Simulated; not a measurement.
# HfC: reflectivity from infrared to ultraviolet

HfC (space group Fm3̄m, No. 225), a = 4.650 Å. The program computed the response with PBE, from independent transitions between the bands, on a mesh of 24 × 24 × 24 k-points. The carriers enter as a Drude term with a damping of 0.10 eV, which is set by hand.

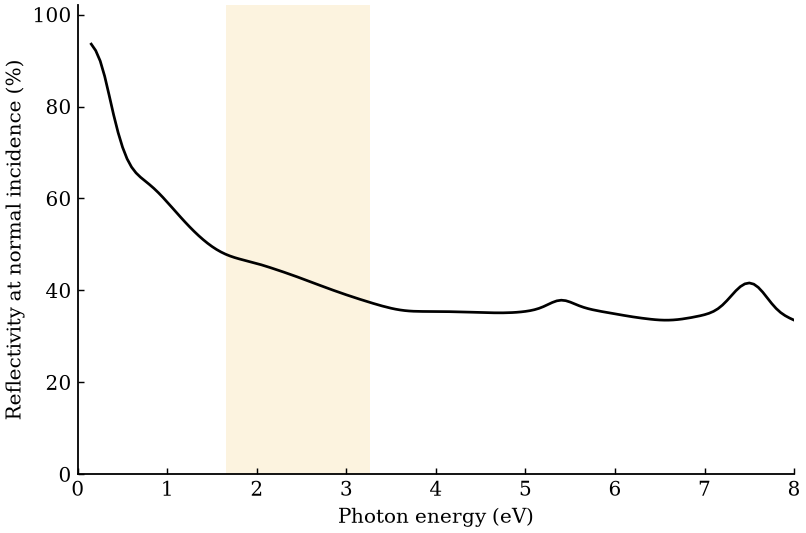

At 0.5 eV the metal reflects 71 % of the light. Within the visible range (shaded) the value runs between 37 and 48 %. Reflectivity falls under one half at 1.5 eV. The carriers alone would have a plasma energy of 3.6 eV; transitions between bands shape the curve as well.

Local fields are left out. Spin–orbit coupling, sizeable for Hf, isn't included.

Run time: 49 s on 4 threads of Arm Neoverse N1, shared host (SCF and optical response, PBE, HfC, 2 atoms, k-mesh 11×11×11, cutoff 420 eV, dense mesh 24×24×24).
